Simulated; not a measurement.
# How the atoms sit in HCl

HCl, orthorhombic, space group Imm2 (No. 44), with a = 3.929 Å, b = 3.941 Å and c = 5.256 Å. This is the relaxed structure, by PBEsol.

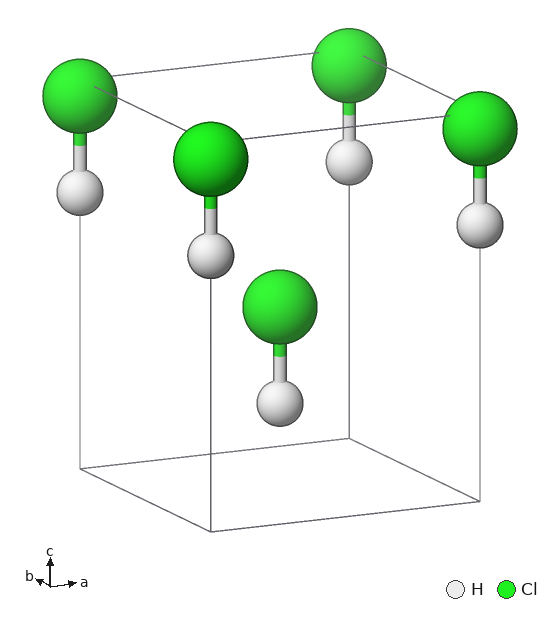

The frame is the conventional cell.

## Questions

1. How many Cl atoms surround each H, and how far away?
2. And seen from Cl: to which atoms is it bound?
3. Which formula do these two numbers give?

## Answers

1. One Cl, 1.30 Å away.
2. To one H.
3. Each H has 1 bonds to Cl and each Cl has 1 to H, so there is 1/1 = 1 Cl for each H: HCl.

Whether HCl takes this structure at room conditions isn't tested here.

The run (cell relaxation, PBEsol, HCl, 2 atoms, k-mesh 8×8×8, cutoff 420 eV) took 1.7 s on 4 threads of Arm Neoverse V2, shared host.
